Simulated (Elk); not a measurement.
# BaO: which peaks come from the k-mesh?

BaO, cubic, space group Fm3̄m (No. 225), with a = 5.523 Å. Two runs with PBEsol in Elk differ in the mesh of k-points alone. The plot shows ε₂, with Lorentzian lines of 0.20 eV full width.

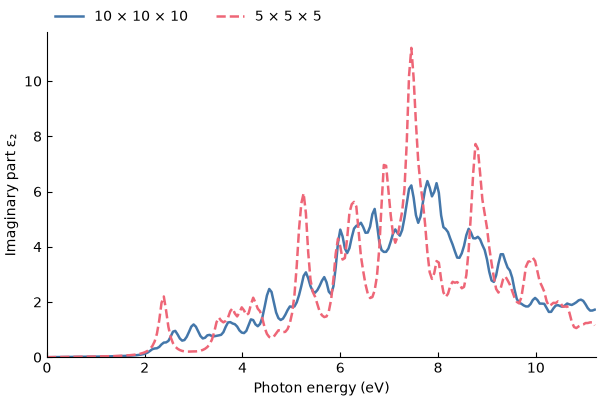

The two curves differ by up to 44 % of the tallest peak. The coarse mesh has peaks at 2.4, 4.2, 5.2 and 6.9 eV where the fine one gives less than two thirds of the height. With few points each transition shows as a line of its own, so such peaks belong largely to the sampling, not to the crystal. The finer curve still shows ripples too, so it isn't settled either. The dielectric constant ε∞ is less sensitive: 4.45 on the coarse mesh and 4.40 on the fine one.

Values given without a source come from calculations.

Wall times in the study that this comes from, which may hold more runs than are used here (Elk, PBEsol, LAPW, BaO, 2 atoms), all on 4 threads of Arm Neoverse V2, shared host:

| run | k-mesh | wall time |
| --- | --- | --- |
| SCF | 10×10×10 | 9.5 s |
| independent-particle spectrum | 10×10×10 | 1.2 s |
| SCF | 5×5×5 | 4 s |
| independent-particle spectrum | 5×5×5 | 0.49 s |

Each time is that of one step. Some steps read the files of earlier runs, which need not all be listed here.
